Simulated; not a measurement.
# Pb_Al in AlN (F-43m), charge 0, part 2 of 2

One charge state (0) of a substitutional impurity in AlN (F-43m), run in a cell of 54 host atoms with 1 Al taken out and 1 Pb put in.

Plane-wave PAW DFT, r2SCAN; relaxation and single points of a defect supercell.

So far: The structure; Geometry, r2SCAN.

### 2. Geometry, r2SCAN (continued)

Level of this step: plane-wave PAW DFT, r2SCAN; relaxation of all atoms of a defect supercell; PAW set soft_1.

Relaxation path:

```tsv
step	energy less that of the first step (eV)	largest force component (eV/Å)
1	0.0000	5.9395
2	-4.6289	1.9361
3	-5.7257	0.1864
4	-5.7411	0.0929
5	-5.7434	0.0390
6	-5.7442	0.0168
```

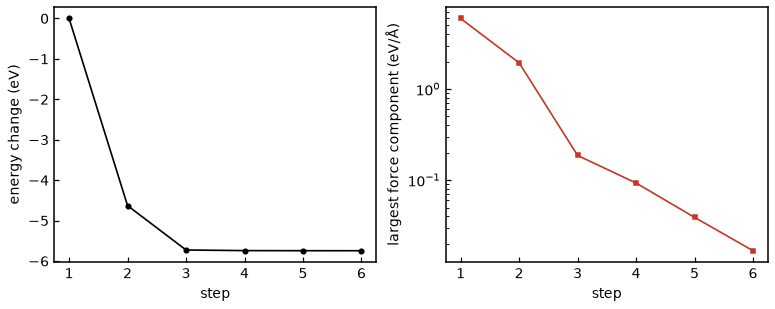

Energy and largest force along the relaxation.

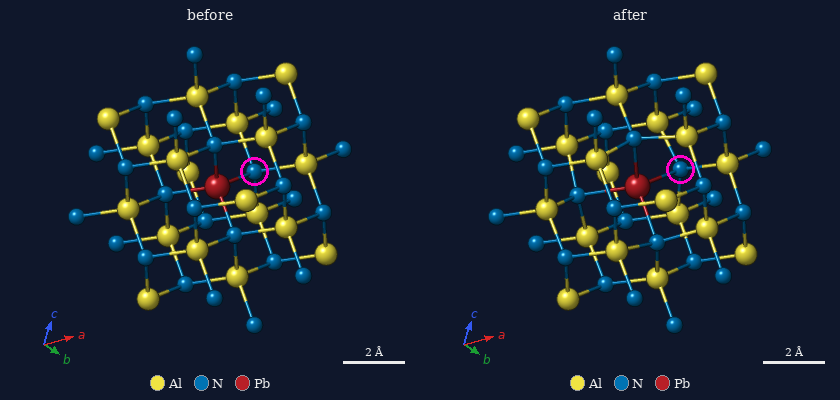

Before and after: the atoms that start within 5 Å of the centre. N36, which moves most, is ringed if it is among them.

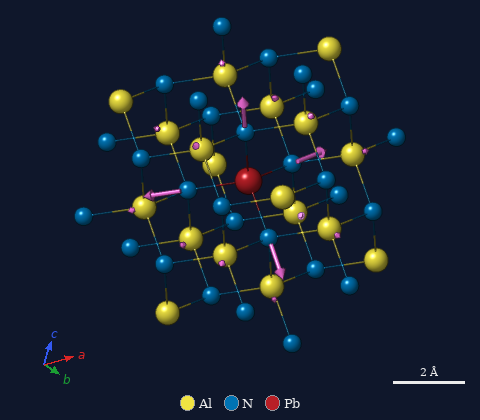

Displacements in the relaxation from the typed sites near the centre, exaggerated, the mean shift taken out; the longest in the cell stands for 0.32 Å.

The atoms that moved most (Å, from the sites as typed, ahead of the random displacement, the mean shift of all atoms taken out):

```tsv
atom	dx	dy	dz	length
N36	0.184	0.184	0.183	0.318
N30	-0.169	0.164	-0.169	0.290
N34	-0.169	-0.169	0.164	0.290
N18	0.164	-0.169	-0.169	0.290
Al31	0.038	0.038	0.001	0.053
Al23	0.038	0.002	0.037	0.053
Al53	0.001	0.037	0.037	0.053
Al17	-0.001	-0.036	-0.036	0.051
```

The largest force component ends at 0.0168 eV/Å, within the tolerance of 0.02 eV/Å. The energy fell by 5.74 eV, counted from the randomly displaced start.

Neighbours of Pb35 at the end:

```tsv
atom	distance (Å)
N18	2.187
N30	2.187
N34	2.187
N36	2.195
Al53	3.130
Al23	3.131
Al31	3.131
Al25	3.138
Al51	3.138
Al47	3.138
Al5	3.138
Al21	3.139
Al13	3.139
Al33	3.152
Al29	3.153
Al17	3.153
```

### 3. Single point

Defect states can disperse in a cell of this size, so the energy is taken again at a 2×2×2 shifted mesh, on the relaxed structure. This run also reports how far each state near the gap is spread, and the spin density at the nuclei.

The sampling is now a 2×2×2 shifted mesh.

q0_M1.point/input.yaml reads:

```yaml
crystal:
  checkpoint: "../q0_M1.relax.run"
  host: checkpoint
basis:
  ecutwfc: 500
  xc_grid: 2
hamiltonian:
  xc: r2scan
  pseudopotentials: { kind: paw, paw: { folder: soft_1 } }
kpoints:
  mp_grid: { grid: [2, 2, 2], shift: [0.5, 0.5, 0.5] }
magnetization:
  spin_polarized: true
  initial_magnetization: 1
  spin_locking: { lock_magnetization: hard }
scf:
  occupations: { method: fermi_dirac, width: 0.01 }
  max_iter: 100
output:
  forces: true
  eigenvalues: true
  charged_corrections:
    epsilon: 4.64
    static_epsilon: 8.51
    defect_position: [0.333333, 0.666667, 0.666667]
  eigenstates: { localisation: true }
  populations: true
  efg: {}
  band_densities: [{ bands: [v1, v1] }, { bands: [c1, c1] }]
  write_density: true
  write_potential: true
  volumetric_format: npy
  elf: true
checkpoint:
  read: "../q0_M1.relax.run"
  write: "../q0_M1.point.run"
  compress: false
  write_wavefunctions: false
  write_every: 100000
```

Launch:

```console
$ dft run input.yaml --threads 4 --pin off --max-ram 7536MiB --backend cpu --events-out ev --progress --plain --runs-dir out
```

Numbers of over 12 decimals in the logs are rounded to 6 here.

The program printed:

```text
[...]
crystal.checkpoint: the structure is that of <dir>, a `relax` run, at its step 6: its result, under r2scan at a charge of 0 e; 54 atoms read, 0 with a starting moment; crystal.structure_sha256 for this input is
Pb: output.efg is read without spin–orbit coupling, which moves field gradients at and beside such atoms by some per cent and up to a factor of two; PAW files take it under magnetization.noncollinear and magnetization.spin_orbit
[...]
Crystal: 54 atoms, lattice volume = 563.102 Å³
Basis set: ecut = 500 eV, 14331 PW (Γ), exchange–correlation on 144×144×144 points (8 copies of the dense FFT grid, shifted against one another)
Bands: 168, of which v1, the nominal top of the filled ones, is band 114 counted from 1 (113 counted from 0)
Symmetry: 1 space group operations
[...]
k-points: 4 of 8 (time reversal used)
[...]
Stability of the state it starts from, as read at its close in the collinear treatment: not read, because the mixer in use, unlike msr1, does not test its closes by its own steps (another_mixer); its run was given moments
Starting moments: Σ|m| = 1 μB on 54 of 54 sites; this step starts from the density that it was given
[...]
SCF iter  10: F=-36442.757062 eV  HF=-36442.757062 eV  |F-HF|=3.20e-10  |Δ(HF+E_count)|=   7.88e-9  Δρ=1.07e-6 (↑1.04e-6 ↓1.07e-6)  dr2=1.99e-8  dr2_τ=1.77e-10  dr2_m=2.81e-10  M=1.000 μB ∫|m|=1.242 μB  ethr=3.00e-11  ⟨swp⟩=7.9  Hψ=6802  notcnv=0
SCF 1 converged in 10 iterations: F = -36442.757062 eV  dr2 = 1.99e-8
[...]
this state was not tested for a lower state beside it, because the mixer in use, unlike msr1, does not test its closes by its own steps (another_mixer; see scf.mixing.algorithm and scf.lower_state_search)
SCF converged after 10 iterations
Magnetization: 1.0000 μB (114.0000 up, 113.0000 down)
Absolute magnetization: 1.1863 μB (∫|ρ↑−ρ↓|, with the PAW one-centre terms)
[...]
Per-site moments (μB) at R_I (Å): [(2.78260064039339e-5, 0.780079), (0.000203671, 0.780262), (3.0176230299940665e-5, 0.780285), [... 51 left out ...]
Free energy (F): -36442.757062 eV
[...]
Internal energy: -36442.757062 eV  (E = F + TS)
E sigma→0 (E₀):  -36442.757062 eV
Fermi energy:    10.799156 (↑ 10.982279, ↓ 9.213881) eV
[...]
--- Forces (eV/Å), atoms counted from 1 ---
  atom   1  Al     0.01895472     0.04911299     0.04754423
  atom   2  N     -0.03605391    -0.03575661    -0.03769767
  [... 15 atoms left out ...]
  atom  18  N      0.05617414    -0.08116069    -0.08181482
  [... 2 atoms left out ...]
  atom  21  Al     0.09001259     0.05383298     0.01682209
  [... 8 atoms left out ...]
  atom  30  N     -0.07901505     0.05904609    -0.07972569
  [... 2 atoms left out ...]
  atom  33  Al     0.02132331     0.02375530     0.03863136
  atom  34  N     -0.08148796    -0.07887431     0.05695649
  atom  35  Pb     0.00682716     0.00402806     0.00487428
  atom  36  N     -0.00309398     0.00149771    -0.00041258
  [... 10 atoms left out ...]
  atom  47  Al     0.05675936     0.01760368     0.08879994
  [... 3 atoms left out ...]
  atom  51  Al     0.05236159     0.08784085     0.01656963
  [... 1 atom left out ...]
  atom  53  Al     0.04151745     0.01079184     0.01119194
  [... 1 atom left out ...]
  max |Σ_I F_I| component: 2.63e-2 eV/Å
--- PAW observables at the nuclei: V_zz in 10²¹ V/m², potentials from the cell's mean, atoms counted from 1 ---
  [... 34 lines on atoms farther from the defect left out ...]
  atom  18  N  V_zz =    +1.867480   η = 0.0096   by run symmetry: allowed
            electrostatic potential = -517.517291 V   contact ρ = 1412.567885 e/Å³   contact ρ_s (e/Å³): all electrons +1.034448, valence +1.226887
  [... 4 lines on atoms farther from the defect left out ...]
  atom  21  Al V_zz =    -0.870803   η = 0.7054   by run symmetry: allowed
[...]
atom  30  N  V_zz =    +1.863881   η = 0.0091   by run symmetry: allowed
[...]
atom  33  Al V_zz =    -0.882938   η = 0.3835   by run symmetry: allowed
[...]
atom  34  N  V_zz =    +1.864092   η = 0.0105   by run symmetry: allowed
[...]
atom  35  Pb V_zz =    -0.156638   η = 0.1393   by run symmetry: allowed
[...]
atom  36  N  V_zz =    +1.864861   η = 0.0014   by run symmetry: allowed
[...]
atom  47  Al V_zz =    -0.873423   η = 0.7002   by run symmetry: allowed
[...]
atom  51  Al V_zz =    -0.871755   η = 0.6964   by run symmetry: allowed
[...]
atom  53  Al V_zz =    -0.926498   η = 0.3488   by run symmetry: allowed
[...]
--- Band table (eV; the first three rows and the last of 8) ---
[...]
[... further k-points left out ...]
--- Löwdin populations: 54 sites ---
  site symbol       q [e]    m [muB]
     0     Al      1.8881     0.0003
     1      N      6.0448     0.0004
  [... 15 atoms left out ...]
    17      N      6.0063     0.1891
  [... 2 atoms left out ...]
    20     Al      1.8910    -0.0006
  [... 8 atoms left out ...]
    29      N      6.0064     0.1896
  [... 2 atoms left out ...]
    32     Al      1.8909    -0.0011
    33      N      6.0064     0.1895
    34     Pb     12.9437     0.1691
    35      N      6.0045     0.2105
  [... 10 atoms left out ...]
    46     Al      1.8910    -0.0006
  [... 3 atoms left out ...]
    50     Al      1.8910    -0.0006
  [... 1 atom left out ...]
    52     Al      1.8918    -0.0015
  [... 1 atom left out ...]
  spilling = 0.007905 (of n_electrons = 227.000000)
--- Band densities, each state counted as filled ---
  window                                       electrons  max residual (eV)  cut levels
  bands: [v1, v1]                    1.000000 + 1.000000             4.5e-4           0
  bands: [c1, c1]                    1.000000 + 1.000000             9.9e-5           0
```

It took 2.1 min on 4 threads of Arm Neoverse V1, shared host; peak memory 3.1 GiB.

In the SCF lines HF is the Harris–Foulkes energy and dr2 the Hartree energy of the density residual, in eV; the loop may stop once dr2 is under the threshold and the program's other checks hold. Hψ counts applications of the Hamiltonian.

Under r2SCAN at a 2×2×2 shifted mesh the largest force component on this structure is 0.09 eV/Å.

States next to the filling edge at the first k-point, on the run's own zero (eigenstates.tsv). The participation number counts the atoms that a state is spread over, of 54; bands count from 0.

```tsv
spin	band	energy (eV)	occupation	participation	largest share on	share
down	107	6.819	1.00	27.7	N32	0.07
down	108	6.948	1.00	27.0	N38	0.06
down	109	6.948	1.00	26.9	N38	0.06
down	110	6.965	1.00	8.8	N36	0.28
down	111	7.373	1.00	9.6	N18	0.23
down	112	7.373	1.00	9.6	N30	0.22
down	113	11.048	0.00	8.1	Pb35	0.21
down	114	12.177	0.00	49.3	Pb35	0.04
down	115	12.265	0.00	48.9	Pb35	0.04
down	116	12.266	0.00	48.9	Pb35	0.04
down	117	12.608	0.00	47.2	Pb35	0.06
up	108	6.788	1.00	27.7	N32	0.08
up	109	6.902	1.00	27.2	N10	0.06
up	110	6.902	1.00	27.2	N10	0.06
up	111	7.157	1.00	16.3	N30	0.14
up	112	7.158	1.00	16.3	N18	0.12
up	113	10.258	1.00	7.2	Pb35	0.23
up	114	12.109	0.00	44.3	Pb35	0.07
up	115	12.213	0.00	45.5	Pb35	0.06
up	116	12.213	0.00	45.5	Pb35	0.06
up	117	12.528	0.00	49.5	Pb35	0.05
up	118	12.881	0.00	36.5	Pb35	0.09
```

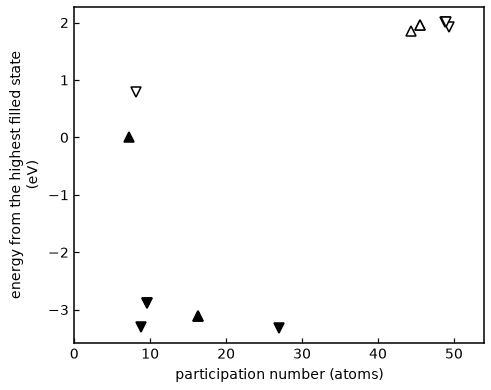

States next to the filling edge at the first k-point: energy against spread. Filled marks are occupied, open marks empty; triangles up and down are the spins.

Under r2SCAN at the first k-point of a 2×2×2 shifted mesh, the highest filled state is spin up, spread over 7 of 54 atoms, and the lowest empty one, 0.79 eV above it, is spin down, spread over 8 of 54 atoms.

Valence electrons by atom (Löwdin), nearest atoms first, with the excess over far atoms of the same element, which can also hold differences between inequivalent host sites (the log counts sites from 0):

```tsv
atom	distance from the centre (Å)	electrons	excess
Pb35	0.02	12.944	-
N34	2.17	6.006	-0.046
N30	2.18	6.006	-0.046
N18	2.19	6.006	-0.046
N36	2.21	6.004	-0.048
Al51	3.13	1.891	0.006
Al47	3.13	1.891	0.006
Al21	3.14	1.891	0.006
```

The largest moments in the atoms' spheres: N36 0.17, N30 0.15, N34 0.15, N18 0.15, Pb35 0.09, N24 0.01 μB.

Contact couplings A = (2/3) μ0 ge μB gN μN ρs / (2S h), for each element's most abundant magnetic isotope:

```tsv
atom	isotope	distance from the centre (Å)	contact spin density (e/Å³)	A (MHz)
Pb35	207Pb	0.02	186	26179.1
N36	14N	2.21	1.06	50.9
N34	14N	2.17	1.04	49.6
N30	14N	2.18	1.04	49.6
N18	14N	2.19	1.03	49.5
Al53	27Al	3.14	-0.0366	-6.3
Al23	27Al	3.14	-0.0365	-6.3
Al31	27Al	3.15	-0.0365	-6.3
Al29	27Al	3.14	-0.0317	-5.5
Al33	27Al	3.14	-0.0317	-5.5
```

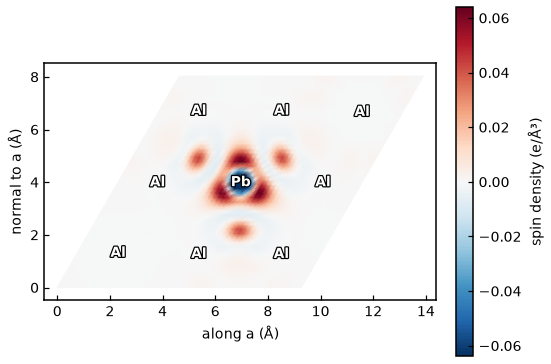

Spin density in the ac plane at fractional y = 0.667, through the centre, with atoms of Al and Pb within 0.45 Å of it.

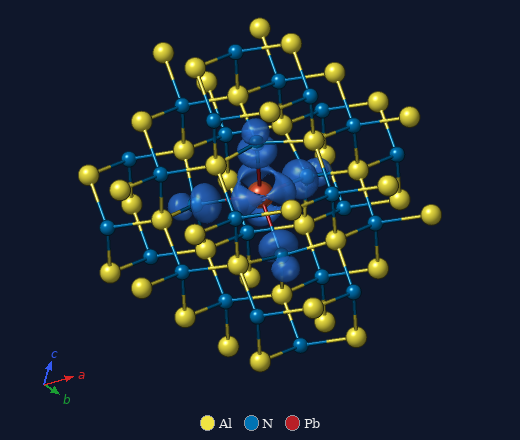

Surfaces of spin density = ±0.046 e/Å³, which hold about 50 % of the integral of its size. The two colours are the two signs. Atoms within 5.5 Å of the centre are drawn.

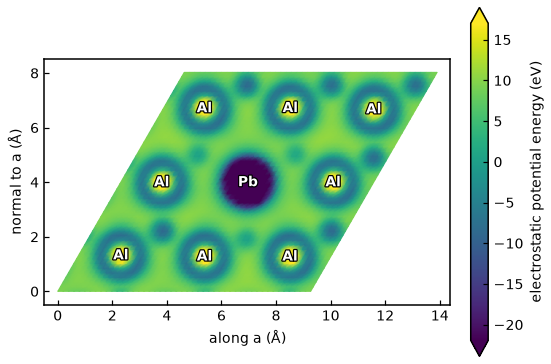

Electrostatic potential energy in the ac plane at fractional y = 0.667, through the centre, with atoms of Al and Pb within 0.45 Å of it. With pseudopotentials it is smooth inside the atoms' cores, unlike the true potential.

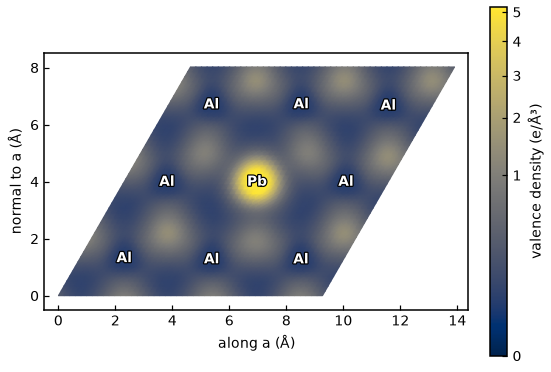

Valence density in the ac plane at fractional y = 0.667, through the centre, with atoms of Al and Pb within 0.45 Å of it. It is the smooth field of the valence electrons, not physical close to the nuclei. The colour scale is stretched toward low values.

From the caveats of place-levels on the r2SCAN run of this state at a 2×2×2 shifted mesh, each cut to its opening words:

- charge 0 (1 μB): its alignment with the host at atomic sites is doubtful: the mean over the far sites moves by +0.2353 eV from their farther parts to their nearer, more than [...]
- charge 0 (1 μB): flagged: stability check not made

### 4. What came out

```
charge                                                                 : 0
total moment                                                           : 1.00 μB, locked in the input
energy gained in the first finished relaxation of this state as set up : 5.74 eV, from the randomly displaced start
largest displacement from the ideal sites                              : 0.32 Å
neighbours of Pb35                                                     : N 2.19, N 2.19, N 2.19, N 2.20, Al 3.13, Al 3.13, Al 3.13, Al 3.14, Al 3.14, Al 3.14, Al 3.14, Al 3.14, Al 3.14, Al 3.15 Å
move of Pb35 off its site                                              : 0.02 Å
highest filled state at the first k-point                              : spin up, spread over 7 of 54 atoms
lowest empty state at the first k-point                                : 0.79 eV above it, spin down, spread over 8 of 54 atoms
largest moment in an atom's sphere                                     : 0.17 μB on N36; 3 others come within a tenth of that
largest contact hyperfine coupling                                     : 26179 MHz (207Pb, Pb35)
```

In words: At charge 0 the cell relaxes by 5.74 eV from its start (a figure that depends in part on that start) in its first finished relaxation; after the last one (r2SCAN) atoms stand up to 0.32 Å from the ideal sites; at the first k-point the highest filled state is spread over 7 of 54 atoms and the lowest empty one lies 0.79 eV above it. place-levels (r2SCAN) holds charge 0 at 1 μB, and puts (+1/0) at 3.23 eV and (0/−1) at 4.09 eV above the valence top, with a gap of 3.92 eV. The energy fell by 5.744 eV from the randomly displaced start; against the sites as typed, N36 ends farthest off, by 0.32 Å, once the mean shift is taken out. Limits: r2SCAN makes the gap too small and tends to spread out bound carriers; spin–orbit coupling, which can matter with heavy atoms, is left out.

[Logs are printed without paths, hosts, clocks, repeated set-up lines and the standing remarks that a program may print on its own settings, such as how far it seeks lower states.]

[Hosts, paths, dates, database ids (printed as entryN), source tags and the programs' standing remarks are cut or masked in the printed files.]

[A defect's name tells the site on which it was built; relaxed atoms can leave that site.]

[For some hosts the program warned that the k-mesh of the response run may be too coarse for force constants and the static dielectric constant; such warnings are not shown here.]
